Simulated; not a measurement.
# V_H (site 2) (0) in a 72-atom cell of BeH2 (Ibam), part 2 of 2

How does the lattice of BeH2 (Ibam) respond to V_H (site 2) at charge 0, and which states lie at the filling edge? The model is a cell of 72 host atoms with 1 H taken out.

Plane-wave PAW DFT, PBEsol; relaxation and single points of a defect supercell.

So far: The structure; Relaxing the atoms, PBEsol.

## Step 3: Single point

Level of this step: plane-wave PAW DFT, PBEsol; single point of a neutral defect supercell on the structure relaxed with PBEsol.

The relaxed structure is kept and the sampling changed to a 2×2×2 shifted mesh. This run also reports how far each state near the gap is spread, and the spin density at the nuclei.

The sampling is now a 2×2×2 shifted mesh.

q0_M1.point/input.yaml reads:

```yaml
crystal:
  checkpoint: "../q0_M1.relax.run"
  host: checkpoint
basis:
  ecutwfc: 420
  xc_grid: 2
hamiltonian:
  xc: pbesol
kpoints:
  mp_grid: { grid: [2, 2, 2], shift: [0.5, 0.5, 0.5] }
magnetization:
  spin_polarized: true
  initial_magnetization: 1
  spin_locking: { lock_magnetization: hard }
scf:
  occupations: { method: fermi_dirac, width: 0.01 }
  max_iter: 100
output:
  forces: true
  eigenvalues: true
  charged_corrections:
    epsilon: [3.63, 3.74, 3.59]
    static_epsilon: [4.37, 5.16, 5.26]
    defect_position: [0.53931, 0.46069, 0.280419]
  eigenstates: { localisation: true }
  populations: true
  efg: {}
checkpoint:
  read: "../q0_M1.relax.run"
  write: "../q0_M1.point.run"
  compress: false
  write_wavefunctions: false
  write_every: 100000
```

The run is started by

```
$ dft run input.yaml --threads 4 --pin off --max-ram 7536MiB --backend cpu --events-out ev --progress --plain --runs-dir out
```

Numbers of over 12 decimals in the logs are rounded to 6 here.

The log of the run:

```text
[...]
crystal.checkpoint: the structure is that of <dir>, a `relax` run, at its step 7: its result, under pbesol at a charge of 0 e; 71 atoms read, 0 with a starting moment; crystal.structure_sha256 for this input is
[...]
Crystal: 71 atoms, lattice volume = 527.207 Å³
Basis set: ecut = 420 eV, 10305 PW (Γ), exchange–correlation on 160×120×144 points (8 copies of the dense FFT grid, shifted against one another)
Bands: 119, of which v1, the nominal top of the filled ones, is band 48 counted from 1 (47 counted from 0)
Symmetry: 1 space group operations
[...]
k-points: 4 of 8 (time reversal used)
[...]
Starting moments: Σ|m| = 1 μB on 71 of 71 sites; this step starts from the density that it was given
[...]
SCF iter   6: F=-2904.816817 eV  HF=-2904.816817 eV  |F-HF|=2.57e-10  |Δ(HF+E_count)|=   9.57e-9  Δρ=1.42e-7 (↑1.42e-7 ↓1.37e-7)  dr2=5.63e-10  dr2_m=1.60e-11  M=1.000 μB ∫|m|=1.063 μB  ethr=8.63e-12  ⟨swp⟩=2.0  Hψ=1364  notcnv=0
SCF 1 converged in 6 iterations: F = -2904.816817 eV  dr2 = 5.63e-10
[...]
SCF converged after 6 iterations
Stability checked in part: among states of this total moment the steps that led to this state did not find it unstable. No probe was made; neither looks for a lower state of another moment (fixed_total_moment; see scf.lower_state_search)
Magnetization: 1.0000 μB (48.0000 up, 47.0000 down)
Absolute magnetization: 1.0634 μB (∫|ρ↑−ρ↓|, with the PAW one-centre terms)
[...]
Per-site moments (μB) at R_I (Å): [(0.00331686, 0.591396), (0.000893662, 0.591495), (-1.954478025803959e-5, 0.591395), [... 68 left out ...]
Free energy (F): -2904.816817 eV
[...]
Internal energy: -2904.816817 eV  (E = F + TS)
E sigma→0 (E₀):  -2904.816817 eV
Fermi energy:    1.852726 (↑ 2.826330, ↓ 0.653786) eV
[...]
--- Forces (eV/Å), atoms counted from 1 ---
  atom   1  Be    -0.00774025     0.00217216     0.00598861
  atom   2  Be    -0.00672288    -0.00065593     0.01282783
  [... 11 atoms left out ...]
  atom  14  Be    -0.01410129     0.05929686    -0.01009285
  [... 8 atoms left out ...]
  atom  23  Be     0.00682144    -0.03846496     0.00082072
  [... 9 atoms left out ...]
  atom  33  H     -0.01620983    -0.00550161     0.00212505
  [... 1 atom left out ...]
  atom  35  H     -0.02196944    -0.00665526    -0.00003122
  [... 5 atoms left out ...]
  atom  41  H      0.00184456    -0.00802484     0.00192614
  [... 1 atom left out ...]
  atom  43  H      0.00245962    -0.00181986     0.00680423
  [... 13 atoms left out ...]
  atom  57  H     -0.02329751    -0.00193239     0.00531463
  [... 1 atom left out ...]
  atom  59  H     -0.03278595    -0.00138320     0.00330933
  [... 5 atoms left out ...]
  atom  65  H     -0.01528333    -0.02067668     0.01569062
  [... 3 atoms left out ...]
  atom  69  H      0.00560757    -0.01145793    -0.01240969
  [... 2 atoms left out ...]
  max |Σ_I F_I| component: 2.02e-6 eV/Å
--- PAW observables at the nuclei: V_zz in 10²¹ V/m², potentials from the cell's mean, atoms counted from 1 ---
  [... 26 lines on atoms farther from the defect left out ...]
  atom  14  Be V_zz =    +0.393374   η = 0.1887   by run symmetry: allowed
            electrostatic potential = -235.816850 V   contact ρ = 235.867846 e/Å³   contact ρ_s (e/Å³): all electrons +0.335620, valence +0.405664
  [... 16 lines on atoms farther from the defect left out ...]
  atom  23  Be V_zz =    +0.361528   η = 0.0863   by run symmetry: allowed
[...]
atom  33  H  V_zz =    +1.179596   η = 0.5126   by run symmetry: allowed
[...]
atom  35  H  V_zz =    +1.265784   η = 0.4579   by run symmetry: allowed
[...]
atom  41  H  V_zz =    +1.279312   η = 0.4388   by run symmetry: allowed
[...]
atom  43  H  V_zz =    +1.125546   η = 0.5250   by run symmetry: allowed
[...]
atom  57  H  V_zz =    +1.183345   η = 0.5127   by run symmetry: allowed
[...]
atom  59  H  V_zz =    +1.264135   η = 0.4648   by run symmetry: allowed
[...]
atom  65  H  V_zz =    +1.135086   η = 0.5444   by run symmetry: allowed
[...]
atom  69  H  V_zz =    +1.126140   η = 0.5442   by run symmetry: allowed
[...]
--- Band table (eV; the first three rows and the last of 8) ---
[...]
[... further k-points left out ...]
--- Löwdin populations: 71 sites ---
  site symbol       q [e]    m [muB]
     0     Be      0.5907     0.0146
     1     Be      0.5821     0.0019
  [... 11 atoms left out ...]
    13     Be      0.7080     0.1764
  [... 8 atoms left out ...]
    22     Be      0.7336     0.2007
  [... 9 atoms left out ...]
    32      H      1.5792     0.0008
  [... 1 atom left out ...]
    34      H      1.5898     0.0273
  [... 5 atoms left out ...]
    40      H      1.5948     0.0152
  [... 1 atom left out ...]
    42      H      1.5807     0.0011
  [... 13 atoms left out ...]
    56      H      1.5801     0.0008
  [... 1 atom left out ...]
    58      H      1.5916     0.0264
  [... 5 atoms left out ...]
    64      H      1.5743     0.0009
  [... 3 atoms left out ...]
    68      H      1.5725     0.0006
  [... 2 atoms left out ...]
  spilling = 0.066753 (of n_electrons = 95.000000)
```

Elapsed: 40 s, on 4 threads of Arm Neoverse V1, shared host; peak memory 1.7 GiB; 2.6 min of CPU time.

The column dr2 measures how far the density is from self-consistency, as an energy; F and HF (Harris–Foulkes) agree once it is small.

Under PBEsol at a 2×2×2 shifted mesh the largest force component on this structure is 0.07 eV/Å.

States next to the filling edge at the first k-point, on the run's own zero (eigenstates.tsv). The participation number counts the atoms that a state is spread over, of 71; bands count from 0.

| spin | band | energy (eV) | occupation | participation | largest share on | share |
| --- | --- | --- | --- | --- | --- | --- |
| down | 41 | -1.703 | 1.00 | 45.2 | H50 | 0.05 |
| down | 42 | -1.688 | 1.00 | 39.4 | H51 | 0.06 |
| down | 43 | -1.587 | 1.00 | 51.9 | H46 | 0.04 |
| down | 44 | -1.553 | 1.00 | 46.9 | H71 | 0.05 |
| down | 45 | -1.442 | 1.00 | 44.8 | H47 | 0.06 |
| down | 46 | -1.192 | 1.00 | 52.4 | H43 | 0.04 |
| down | 47 | 2.483 | 0.00 | 9.2 | Be23 | 0.22 |
| down | 48 | 4.595 | 0.00 | 60.3 | H55 | 0.03 |
| down | 49 | 4.707 | 0.00 | 59.4 | Be24 | 0.03 |
| down | 50 | 4.812 | 0.00 | 65.8 | H58 | 0.02 |
| down | 51 | 4.866 | 0.00 | 66.5 | H61 | 0.02 |
| up | 42 | -1.700 | 1.00 | 37.5 | H51 | 0.07 |
| up | 43 | -1.597 | 1.00 | 50.5 | H46 | 0.05 |
| up | 44 | -1.570 | 1.00 | 47.1 | H71 | 0.05 |
| up | 45 | -1.462 | 1.00 | 44.3 | H47 | 0.06 |
| up | 46 | -1.207 | 1.00 | 52.4 | H43 | 0.04 |
| up | 47 | 1.133 | 1.00 | 6.9 | Be23 | 0.26 |
| up | 48 | 4.547 | 0.00 | 63.7 | H55 | 0.02 |
| up | 49 | 4.670 | 0.00 | 65.1 | H44 | 0.02 |
| up | 50 | 4.776 | 0.00 | 67.4 | H42 | 0.02 |
| up | 51 | 4.826 | 0.00 | 60.8 | H60 | 0.03 |
| up | 52 | 4.833 | 0.00 | 63.0 | H62 | 0.03 |

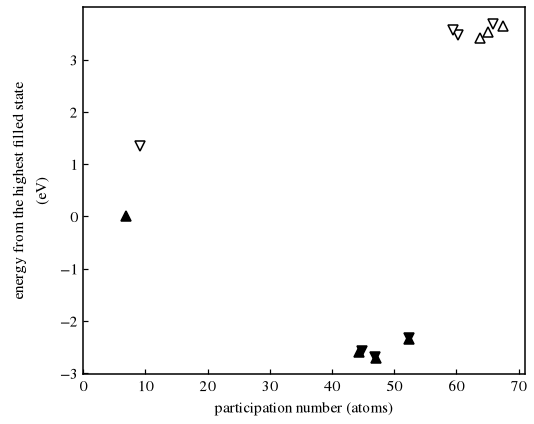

States next to the filling edge at the first k-point: energy against spread. Filled marks are occupied, open marks empty; triangles up and down are the spins.

Under PBEsol at the first k-point of a 2×2×2 shifted mesh, the highest filled state is spin up, spread over 7 of 71 atoms, and the lowest empty one, 1.35 eV above it, is spin down, spread over 9 of 71 atoms.

Löwdin populations of the atoms near the centre, and their excess over far atoms of the same element, which can also hold differences between inequivalent host sites (the log counts sites from 0):

| atom | distance from the centre (Å) | electrons | excess |
| --- | --- | --- | --- |
| Be14 | 1.45 | 0.708 | 0.130 |
| Be23 | 1.46 | 0.734 | 0.156 |
| H65 | 2.27 | 1.574 | -0.010 |
| H69 | 2.30 | 1.573 | -0.012 |
| H41 | 2.31 | 1.595 | 0.010 |
| H43 | 2.35 | 1.581 | -0.004 |
| H59 | 2.36 | 1.592 | 0.007 |
| H35 | 2.37 | 1.590 | 0.005 |

The atoms' spheres hold 0.14 of the 1 μB, none over 0.04 μB.

Contact couplings A = (2/3) μ0 ge μB gN μN ρs / (2S h), for each element's most abundant magnetic isotope:

| atom | isotope | distance from the centre (Å) | contact spin density (e/Å³) | A (MHz) |
| --- | --- | --- | --- | --- |
| Be23 | 9Be | 1.46 | 0.364 | -33.9 |
| Be14 | 9Be | 1.45 | 0.336 | -31.2 |
| H25 | 1H | 4.23 | 0.0204 | 13.5 |
| H29 | 1H | 4.27 | 0.0200 | 13.2 |
| H43 | 1H | 2.35 | -0.0175 | -11.6 |
| H63 | 1H | 2.60 | 0.0142 | 9.4 |
| H69 | 1H | 2.30 | -0.0140 | -9.3 |
| H65 | 1H | 2.27 | -0.0135 | -8.9 |
| H39 | 1H | 2.64 | 0.0129 | 8.6 |
| H48 | 1H | 3.71 | 0.0117 | 7.7 |

## Step 4: Outcome

* charge: 0
* total moment: 1.00 μB, locked in the input
* energy gained in the first finished relaxation of this state as set up: 0.90 eV, from the randomly displaced start
* largest displacement from the ideal sites: 0.09 Å
* atoms nearest to the centre: Be 1.45, Be 1.46, H 2.27, H 2.30, H 2.31, H 2.35, H 2.36, H 2.37 Å
* highest filled state at the first k-point: spin up, spread over 7 of 71 atoms
* lowest empty state at the first k-point: 1.35 eV above it, spin down, spread over 9 of 71 atoms
* largest contact hyperfine coupling: -34 MHz (9Be, Be23)

In words: At charge 0 the cell relaxes by 0.90 eV from its start (a figure that depends in part on that start) in its first finished relaxation; after the last one (PBEsol) atoms stand up to 0.09 Å from the ideal sites; at the first k-point the highest filled state is spread over 7 of 71 atoms and the lowest empty one lies 1.35 eV above it. place-levels (PBEsol) holds charge 0 at 1 μB, and puts (+1/0) at 3.09 eV and (0/−1) at 3.52 eV above the valence top, with a gap of 4.83 eV. The energy fell by 0.901 eV from the randomly displaced start; against the sites as typed, H65 ends farthest off, by 0.09 Å, once the mean shift is taken out. Keep in mind: the images are only 8.0 Å apart; PBEsol makes the gap too small and tends to spread out bound carriers.

[Logs are printed without paths, hosts, clocks, repeated set-up lines and the standing remarks that a program may print on its own settings, such as how far it seeks lower states.]

[Hosts, paths, dates, database ids (printed as entryN), source tags and the programs' standing remarks are cut or masked in the printed files.]

[A defect's name tells the site on which it was built; relaxed atoms can leave that site.]

[For some hosts the program warned that the k-mesh of the response run may be too coarse for force constants and the static dielectric constant; such warnings are not shown here.]
